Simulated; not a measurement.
# A hop: V_H in MgH₂

An H vacancy in MgH₂ (Pbcn), in a supercell of 96 atoms with charge +1. A path for an H atom between two relaxed sites was found by the nudged elastic band method with three images, the highest of which climbs to the saddle (PBEsol). Points are images; the line only guides the eye.

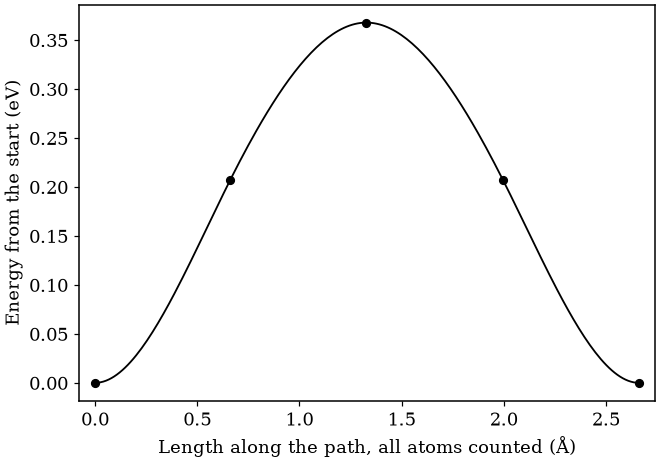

The barrier is 0.37 eV, the same both ways to within 0.01 eV. At the highest image the moving H atom is 1.81 Å from its nearest neighbour, a Mg atom, against 1.96 Å at the start. With an assumed attempt frequency of 10¹³ per second, that means about 4.8 × 10¹⁰ hops per second at 800 K. No image-charge correction is applied; it largely cancels along a path at fixed charge. The host's structure is taken as given; whether MgH₂ has it at room conditions isn't tested.

Unless a measurement is named, the values are calculated.

The run (nudged elastic band, PBEsol, Mg32H63, 95 atoms, charge +1, k-mesh 1×1×1, cutoff 420 eV) took 2.2 min on 4 threads of Arm Neoverse V2, shared host.
